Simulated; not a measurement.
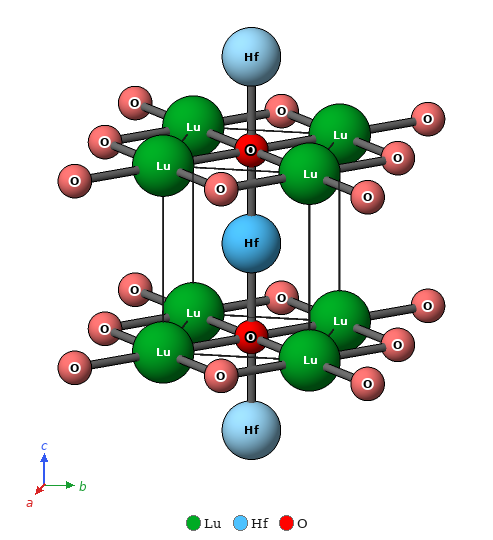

A ball-and-stick rendering, viewed slightly off an axis. Atoms at the boundary of the conventional unit cell (the box) are drawn once for each face, edge or corner they touch. Outside the box, the atoms bonded to those within are drawn, in fainter colours. Cell: a = 3.38 Å, b = 3.38 Å, c = 4.39 Å, α = 90.00°, β = 90.00°, γ = 90.00°.

The structure comes from a structure type filled with these elements by a generator (whether the compound takes this form wasn't checked). Earlier steps of the study, as a rule a relaxation of our own, may have changed the cell and positions, so they can lie some per cent off the listed ones. An electronic-structure calculation with the program was run on it.

> Caption:

The stoichiometry is LuHfO. Space group: P4/mmm (No. 123). Lattice: primitive tetragonal. Content of the cell: 1 Lu, 1 Hf, 1 O (Z = 1). Lu bonds to four O in a square planar arrangement at about 2.4 Å. Hf is coordinated by two O in a linear arrangement at about 2.2 Å. O is coordinated by four Lu and two Hf in a distorted octahedral arrangement (about 2.4 Å to Lu, 2.2 Å to Hf). Not all metal-metal contacts are counted. The bonds build a three-dimensional framework.

Method used: DFT PBE, scalar-relativistic, plane waves, PAW. It ran with an energy cutoff of 420 eV, Brillouin-zone sampling on a 14×14×10 mesh, Gaussian smearing of 0.1 eV, no spin polarisation.

> Classify it as metallic or gapped, with the value.

A metal: bands cross the Fermi level.

> How charged are the atoms, by the Bader scheme?

Lu +1.27 e; Hf +0.24 e; O -1.51 e.

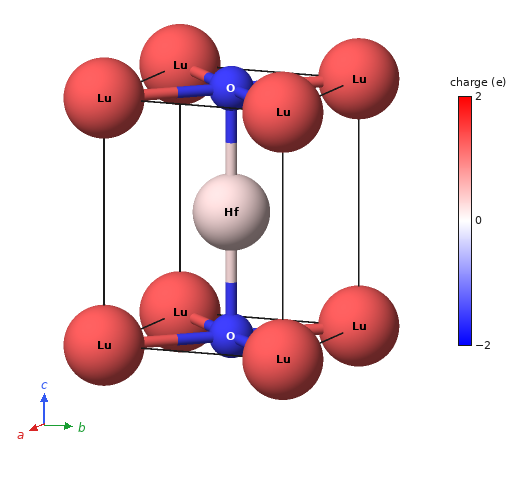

The atoms coloured by those charges. The run's cell of 3 atoms is drawn.

> Can this geometry be taken as optimised?

Yes. All forces vanish to within 0.01 eV/Å. The pressure is 0.0 GPa, close to zero.

Cost: the PBE single point behind this (3 atoms in its input) needed 61 s of wall time on one thread of Intel Xeon at 2.7 GHz, with a peak memory of 0.69 GiB. Command: `dft run input.yaml --threads 1 --pin off --max-ram 2560MiB --backend cpu --events-out ev --progress --plain --runs-dir out`. The host was shared, and the program was a development build.
